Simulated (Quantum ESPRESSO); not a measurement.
**Band extrema and thermoelectric coefficients of SnS**

Aim: where do the bands of SnS have their extrema, how heavy are electrons and holes, and what Seebeck coefficient follows?

Main program and level: Quantum ESPRESSO 7.5; DFT PBEsol, scalar-relativistic, plane waves, PseudoDojo norm-conserving pseudopotentials.

Experimental background.

“Anisotropic Behavior of Excitons in Single Crystal alpha-SnS” (2020, arxiv:2007.03449) reports for SnS, alpha-SnS, orthorhombic Pnma, by spectroscopic ellipsometry (single crystal, temperature-gradient growth, 27 K): band gap (fundamental direct gap E0 on the Gamma-X line (zigzag direction) …) about 1.39 eV [direct critical-point energy; the fundamental gap is indirect and lower].

### 1. Starting point

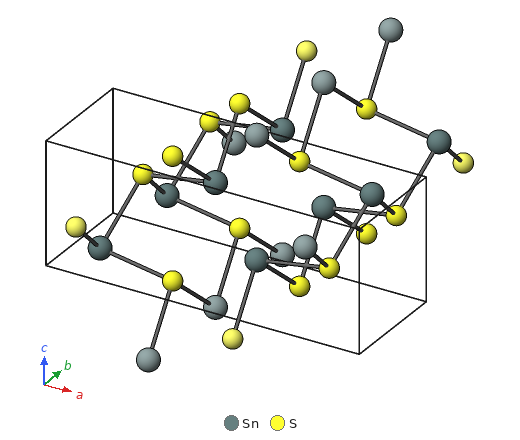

The cell as given, from a free direction (tin teal, sulfur yellow). 1×2×1 cells are drawn. Some periodic images of atoms are drawn too.

### 2. A first look on a coarse mesh

A cheap first run: it tells metal from semiconductor and sets the mesh and the occupations of what follows.

File probe.in:

```
 &control
    calculation='scf',
    prefix='x',
    outdir='./tmp',
    pseudo_dir='./pseudo',
    tprnfor=.true.,
    tstress=.true.,
    verbosity='high',
 /
 &system
    ibrav=0,
    nat=8,
    ntyp=2,
    ecutwfc=72.0,
    occupations='smearing',
    smearing='gaussian',
    degauss=0.01,
 /
 &electrons
    conv_thr=1.0d-07,
    mixing_beta=0.7,
    electron_maxstep=100,
 /
ATOMIC_SPECIES
 Sn    118.7100  Sn.upf
 S      32.0600  S.upf
CELL_PARAMETERS angstrom
    11.200000000    0.000000000    0.000000000
     0.000000000    3.987000000    0.000000000
     0.000000000    0.000000000    4.334000000
ATOMIC_POSITIONS crystal
 Sn     0.119400000   0.250000000   0.119800000
 Sn     0.380600000   0.750000000   0.619800000
 Sn     0.619400000   0.250000000   0.380200000
 Sn     0.880600000   0.750000000   0.880200000
 S      0.850800000   0.250000000   0.479300000
 S      0.649200000   0.750000000   0.979300000
 S      0.350800000   0.250000000   0.020700000
 S      0.149200000   0.750000000   0.520700000
K_POINTS automatic
 2 4 4 0 0 0
```

Launch:

```
OMP_NUM_THREADS=1 mpirun -n 4 pw.x -nk 4 -in probe.in > probe.out
```

What it wrote:

```text
Program PWSCF v.7.5

     This program is part of the open-source Quantum ESPRESSO suite
     for quantum simulation of materials; please cite
         "P. Giannozzi et al., J. Phys.:Condens. Matter 21 395502 (2009);
         "P. Giannozzi et al., J. Phys.:Condens. Matter 29 465901 (2017);
         "P. Giannozzi et al., J. Chem. Phys. 152 154105 (2020);
     in publications or presentations arising from this work. More details at

     Message from routine setup:
     using ibrav=0 with symmetry is DISCOURAGED, use correct ibrav instead

     G-vector sticks info
     --------------------
     sticks:   dense  smooth     PW     G-vecs:    dense   smooth      PW
     Sum        3663    3663   1045               107779   107779   16415

     Using Slab Decomposition

     bravais-lattice index     =            0
     lattice parameter (alat)  =      21.1649  a.u.
     unit-cell volume          =    1306.0198 (a.u.)^3
     number of atoms/cell      =            8
     number of atomic types    =            2
     number of electrons       =        80.00
     number of Kohn-Sham states=           48
     kinetic-energy cutoff     =      72.0000  Ry
     charge density cutoff     =     288.0000  Ry
     scf convergence threshold =      1.0E-07
     mixing beta               =       0.7000
     number of iterations used =            8  plain     mixing
     Exchange-correlation= PBESOL
                           (   1   4  10   8   0   0   0)

     celldm(1)=  21.164933  celldm(2)=   0.000000  celldm(3)=   0.000000
     celldm(4)=   0.000000  celldm(5)=   0.000000  celldm(6)=   0.000000

     crystal axes: (cart. coord. in units of alat)
               a(1) = (   1.000000   0.000000   0.000000 )
               a(2) = (   0.000000   0.355982   0.000000 )
               a(3) = (   0.000000   0.000000   0.386964 )

     reciprocal axes: (cart. coord. in units 2 pi/alat)
               b(1) = (  1.000000  0.000000  0.000000 )
               b(2) = (  0.000000  2.809130  0.000000 )
               b(3) = (  0.000000  0.000000  2.584218 )

     PseudoPot. # 1 for Sn read from file:
     ./pseudo/Sn.upf
     Pseudo is Norm-conserving + core correction, Zval = 14.0
     Using radial grid of 1628 points,  6 beta functions with:
                l(1) =   0
                l(2) =   0
                l(3) =   1
                l(4) =   1
                l(5) =   2
                l(6) =   2

     PseudoPot. # 2 for S  read from file:
     ./pseudo/S.upf
     Pseudo is Norm-conserving + core correction, Zval =  6.0
     Using radial grid of 1146 points,  6 beta functions with:
                l(1) =   0
                l(2) =   0
                l(3) =   1
                l(4) =   1
                l(5) =   2
                l(6) =   2

     atomic species   valence    mass     pseudopotential
     Sn               14.00   118.71000     Sn( 1.00)
     S                 6.00    32.06000     S ( 1.00)

      8 Sym. Ops., with inversion, found ( 6 have fractional translation)

                                    s                        frac. trans.

      isym =  1     identity

 cryst.   s( 1) = (     1          0          0      )
                  (     0          1          0      )
                  (     0          0          1      )

 cart.    s( 1) = (  1.0000000  0.0000000  0.0000000 )
                  (  0.0000000  1.0000000  0.0000000 )
                  (  0.0000000  0.0000000  1.0000000 )

      isym =  2     180 deg rotation - cart. axis [0,0,1]

 cryst.   s( 2) = (    -1          0          0      )    f =(  0.5000000 )
                  (     0         -1          0      )       (  0.0000000 )
                  (     0          0          1      )       ( -0.5000000 )

 cart.    s( 2) = ( -1.0000000  0.0000000  0.0000000 )    f =(  0.5000000 )
                  (  0.0000000 -1.0000000  0.0000000 )       (  0.0000000 )
                  (  0.0000000  0.0000000  1.0000000 )       ( -0.1934821 )

      isym =  3     180 deg rotation - cart. axis [0,1,0]

 cryst.   s( 3) = (    -1          0          0      )    f =(  0.0000000 )
                  (     0          1          0      )       ( -0.5000000 )
                  (     0          0         -1      )       (  0.0000000 )

 cart.    s( 3) = ( -1.0000000  0.0000000  0.0000000 )    f =(  0.0000000 )
                  (  0.0000000  1.0000000  0.0000000 )       ( -0.1779911 )
                  (  0.0000000  0.0000000 -1.0000000 )       (  0.0000000 )

      isym =  4     180 deg rotation - cart. axis [1,0,0]

 cryst.   s( 4) = (     1          0          0      )    f =(  0.5000000 )
                  (     0         -1          0      )       ( -0.5000000 )
                  (     0          0         -1      )       (  0.5000000 )

 cart.    s( 4) = (  1.0000000  0.0000000  0.0000000 )    f =(  0.5000000 )
                  (  0.0000000 -1.0000000  0.0000000 )       ( -0.1779911 )
                  (  0.0000000  0.0000000 -1.0000000 )       (  0.1934821 )

      isym =  5     inversion

 cryst.   s( 5) = (    -1          0          0      )
                  (     0         -1          0      )
                  (     0          0         -1      )

 cart.    s( 5) = ( -1.0000000  0.0000000  0.0000000 )
                  (  0.0000000 -1.0000000  0.0000000 )
                  (  0.0000000  0.0000000 -1.0000000 )

      isym =  6     inv. 180 deg rotation - cart. axis [0,0,1]

 cryst.   s( 6) = (     1          0          0      )    f =(  0.5000000 )
                  (     0          1          0      )       (  0.0000000 )
                  (     0          0         -1      )       (  0.5000000 )

 cart.    s( 6) = (  1.0000000  0.0000000  0.0000000 )    f =(  0.5000000 )
                  (  0.0000000  1.0000000  0.0000000 )       (  0.0000000 )
                  (  0.0000000  0.0000000 -1.0000000 )       (  0.1934821 )

      isym =  7     inv. 180 deg rotation - cart. axis [0,1,0]

 cryst.   s( 7) = (     1          0          0      )    f =(  0.0000000 )
                  (     0         -1          0      )       ( -0.5000000 )
                  (     0          0          1      )       (  0.0000000 )

 cart.    s( 7) = (  1.0000000  0.0000000  0.0000000 )    f =(  0.0000000 )
                  (  0.0000000 -1.0000000  0.0000000 )       ( -0.1779911 )
                  (  0.0000000  0.0000000  1.0000000 )       (  0.0000000 )

      isym =  8     inv. 180 deg rotation - cart. axis [1,0,0]

 cryst.   s( 8) = (    -1          0          0      )    f =(  0.5000000 )
                  (     0          1          0      )       ( -0.5000000 )
[...]
k = 0.0000 0.7023-1.2921 ( 13480 PWs)   bands (ev):

[...]
occupation numbers
[...]
k = 0.0000-1.4046 0.0000 ( 13452 PWs)   bands (ev):

[...]
occupation numbers
[...]
k = 0.0000-1.4046 0.6461 ( 13506 PWs)   bands (ev):

[...]
occupation numbers
[...]
k = 0.0000-1.4046-1.2921 ( 13480 PWs)   bands (ev):

[...]
occupation numbers
[...]
k =-0.5000 0.0000 0.0000 ( 13394 PWs)   bands (ev):

[...]
occupation numbers
[...]
k =-0.5000 0.0000 0.6461 ( 13470 PWs)   bands (ev):

[...]
occupation numbers
[...]
k =-0.5000 0.0000-1.2921 ( 13500 PWs)   bands (ev):

[...]
occupation numbers
[...]
k =-0.5000 0.7023 0.0000 ( 13456 PWs)   bands (ev):

[...]
occupation numbers
[...]
k =-0.5000 0.7023 0.6461 ( 13462 PWs)   bands (ev):

[...]
occupation numbers
[...]
k =-0.5000 0.7023-1.2921 ( 13484 PWs)   bands (ev):

[...]
occupation numbers
[...]
k =-0.5000-1.4046 0.0000 ( 13476 PWs)   bands (ev):

[...]
occupation numbers
[...]
k =-0.5000-1.4046 0.6461 ( 13484 PWs)   bands (ev):

[...]
occupation numbers
[...]
k =-0.5000-1.4046-1.2921 ( 13488 PWs)   bands (ev):

[...]
4.4098   4.4098   4.4098   4.4098   6.6781   6.6781   6.6781   6.6781
    10.9035  10.9035  10.9035  10.9035  12.8058  12.8058  12.8058  12.8058

     occupation numbers
     1.0000   1.0000   1.0000   1.0000   1.0000   1.0000   1.0000   1.0000
     1.0000   1.0000   1.0000   1.0000   1.0000   1.0000   1.0000   1.0000
     1.0000   1.0000   1.0000   1.0000   1.0000   1.0000   1.0000   1.0000
     1.0000   1.0000   1.0000   1.0000   1.0000   1.0000   1.0000   1.0000
     1.0000   1.0000   1.0000   1.0000   1.0000   1.0000   1.0000   1.0000
     0.0000   0.0000   0.0000   0.0000   0.0000   0.0000   0.0000   0.0000

     the Fermi energy is     8.7342 ev

!    total energy              =    -717.45985756 Ry
     estimated scf accuracy    <       0.00000003 Ry
     smearing contrib. (-TS)   =      -0.00000001 Ry
     internal energy E=F+TS    =    -717.45985756 Ry

     The total energy is F=E-TS. E is the sum of the following terms:
     one-electron contribution =    -226.05181448 Ry
     hartree contribution      =     160.61436896 Ry
     xc contribution           =    -199.60366378 Ry
     ewald contribution        =    -452.41874825 Ry

     convergence has been achieved in   8 iterations

     Forces acting on atoms (cartesian axes, Ry/au):

     atom    1 type  1   force =    -0.00113807   -0.00000000   -0.00114248
     atom    2 type  1   force =     0.00113807    0.00000000   -0.00114248
     atom    3 type  1   force =    -0.00113807    0.00000000    0.00114248
     atom    4 type  1   force =     0.00113807    0.00000000    0.00114248
     atom    5 type  2   force =     0.00380666    0.00000000   -0.00131892
     atom    6 type  2   force =    -0.00380666    0.00000000   -0.00131892
     atom    7 type  2   force =     0.00380666    0.00000000    0.00131892
     atom    8 type  2   force =    -0.00380666    0.00000000    0.00131892
     The non-local contrib.  to forces
     atom    1 type  1   force =     0.37977619    0.00000000    0.29563396
     atom    2 type  1   force =    -0.37977619    0.00000000    0.29563396
     atom    3 type  1   force =     0.37977619    0.00000000   -0.29563396
     atom    4 type  1   force =    -0.37977619    0.00000000   -0.29563396
     atom    5 type  2   force =    -0.08562647    0.00000000    0.07385123
     atom    6 type  2   force =     0.08562647    0.00000000    0.07385123
     atom    7 type  2   force =    -0.08562647    0.00000000   -0.07385123
     atom    8 type  2   force =     0.08562647    0.00000000   -0.07385123
     The ionic contribution  to forces
[...]
The local contribution  to forces
[...]
The core correction contribution to forces
[...]
The Hubbard contrib.    to forces
[...]
The SCF correction term to forces
     atom    1 type  1   force =     0.00036428    0.00000000    0.00012819
     atom    2 type  1   force =    -0.00036428    0.00000000    0.00012819
     atom    3 type  1   force =     0.00036428    0.00000000   -0.00012819
     atom    4 type  1   force =    -0.00036428    0.00000000   -0.00012819
     atom    5 type  2   force =    -0.00011290   -0.00000000    0.00001800
     atom    6 type  2   force =     0.00011290   -0.00000000    0.00001800
     atom    7 type  2   force =    -0.00011290   -0.00000000   -0.00001800
     atom    8 type  2   force =     0.00011290   -0.00000000   -0.00001800

     Total force =     0.008679     Total SCF correction =     0.000805

     Computing stress (Cartesian axis) and pressure

          total   stress  (Ry/bohr**3)                   (kbar)     P=       -6.25
  -0.00001095   0.00000000   0.00000000           -1.61        0.00        0.00
   0.00000000  -0.00003849   0.00000000            0.00       -5.66        0.00
   0.00000000   0.00000000  -0.00007798            0.00        0.00      -11.47

     kinetic stress (kbar)  30530.33      0.00      0.00
                                0.00  30471.49      0.00
                                0.00      0.00  30517.53

     local   stress (kbar)  -1396.17      0.00     -0.00
                                0.00  -1983.29     -0.00
                               -0.00     -0.00   1513.64

     nonloc. stress (kbar) -14177.07      0.00      0.00
                                0.00 -14206.43      0.00
                                0.00      0.00 -14205.59

     hartree stress (kbar)   6334.77     -0.00      0.00
                               -0.00   6567.25      0.00
                                0.00      0.00   5188.97

     exc-cor stress (kbar)   8370.28      0.00      0.00
                                0.00   8369.99     -0.00
                                0.00     -0.00   8369.60

     corecor stress (kbar) -13108.89     -0.00      0.00
                               -0.00 -13108.04      0.00
                                0.00      0.00 -13108.42

     ewald   stress (kbar) -16554.87      0.00      0.00
                                0.00 -16116.64      0.00
                                0.00      0.00 -18287.21

     hubbard stress (kbar)      0.00      0.00      0.00
                                0.00      0.00      0.00
                                0.00      0.00      0.00

     DFT-D   stress (kbar)      0.00      0.00      0.00
[...]
XDM     stress (kbar)      0.00      0.00      0.00
[...]
dft-nl  stress (kbar)      0.00      0.00      0.00
                                0.00      0.00      0.00
                                0.00      0.00      0.00

     TS-vdW  stress (kbar)      0.00      0.00      0.00
                                0.00      0.00      0.00
                                0.00      0.00      0.00

     MDB     stress (kbar)      0.00      0.00      0.00
                                0.00      0.00      0.00
                                0.00      0.00      0.00

     3D-RISM stress (kbar)      0.00      0.00      0.00
                                0.00      0.00      0.00
                                0.00      0.00      0.00

     Writing all to output data dir ./tmp/x.save/ :
     XML data file, charge density, pseudopotentials, collected wavefunctions

   JOB DONE.
```

The job ended after 53 s (4 MPI ranks of Arm Neoverse V2, shared host; peak memory 0.23 GiB; 3.5 min of CPU time).

A gap read on the k-mesh alone can miss the band edges.

Numbers from this step:

| Quantity | Value |
| --- | --- |
| free energy | -9761.5387 eV |
| energy per atom | -1220.1923 eV |
| volume per atom | 24.19 Å³ |
| pressure | -0.6247 GPa |
| gap on the ground-state mesh | 0.9228 eV |

Force by atom:

| atom | x (eV/Å) | y (eV/Å) | z (eV/Å) | size |
| --- | --- | --- | --- | --- |
| Sn1 | -0.029 | 0.000 | -0.029 | 0.041 |
| Sn2 | 0.029 | 0.000 | -0.029 | 0.041 |
| Sn3 | -0.029 | 0.000 | 0.029 | 0.041 |
| Sn4 | 0.029 | 0.000 | 0.029 | 0.041 |
| S5 | 0.098 | 0.000 | -0.034 | 0.104 |
| S6 | -0.098 | 0.000 | -0.034 | 0.104 |
| S7 | 0.098 | 0.000 | 0.034 | 0.104 |
| S8 | -0.098 | 0.000 | 0.034 | 0.104 |

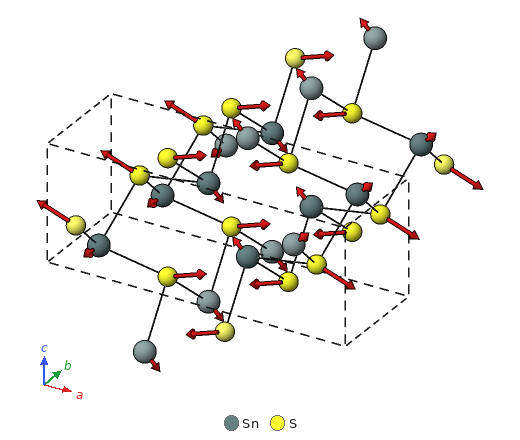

Force as arrows, the longest 0.104 eV/Å. 1×2×1 cells are drawn. Some periodic images of atoms are drawn too.

The cell starts near rest (-0.6 GPa), and the mesh shows a gap of 0.92 eV.

(Part 1 of 5 ends here.)

[Launcher and loader lines and one remark on files are left out of these logs.]

[Logs are printed without paths, hosts, clocks, repeated set-up lines and the standing remarks that a program may print on its own settings, such as how far it seeks lower states.]

[Hosts, paths, dates, database ids (printed as entryN), source tags and the programs' standing remarks are cut or masked in the printed files.]
